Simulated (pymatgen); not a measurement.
# X-ray and neutron powder patterns of Ca₂NF

Ca₂NF in the tetragonal space group I4₁/amd, a = 4.919 Å and c = 10.403 Å (computed by DFT). The two patterns below are simulations from the same structure, for Co Kα radiation (1.7903 Å) and neutrons of 2.41 Å (without magnetic scattering). The axis d doesn’t depend on the wavelength, so lines of the same planes stand at the same place.

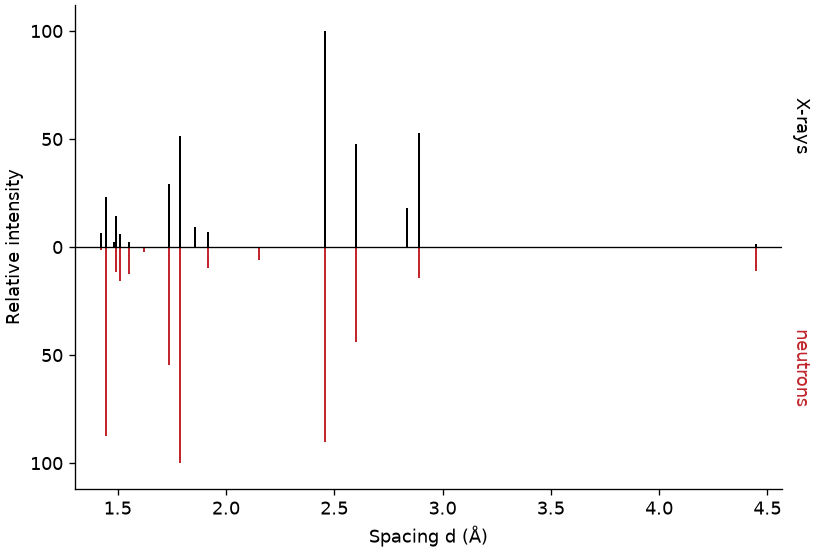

In the range that both cover, (200) (d = 2.459 Å) is the strongest line with X-rays and (204) (d = 1.787 Å) with neutrons. (224) goes from 23 % with X-rays to 87 % with neutrons. (112) goes from 53 % with X-rays to 14 % with neutrons. X-rays scatter from electrons, so Ca with 20 of them outweighs N with 7, and the atoms' scattering falls off towards small d. Neutrons scatter from nuclei, without such a fall-off, and with scattering lengths that have nothing to do with the number of electrons: 4.7 fm for Ca, 5.7 fm for F and 9.4 fm for N. Both patterns are scaled to their strongest line in the range shown; lines under about 1 % are missing. The run says nothing on whether this crystal structure is the stable one.

What the underlying runs cost (pymatgen, Ca2NF), all on 1 thread of Intel Xeon 6975P-C (Granite Rapids), shared host:

| run | wall time |
| --- | --- |
| X-ray powder pattern | 2.4 s |
| neutron powder pattern | 2.3 s |
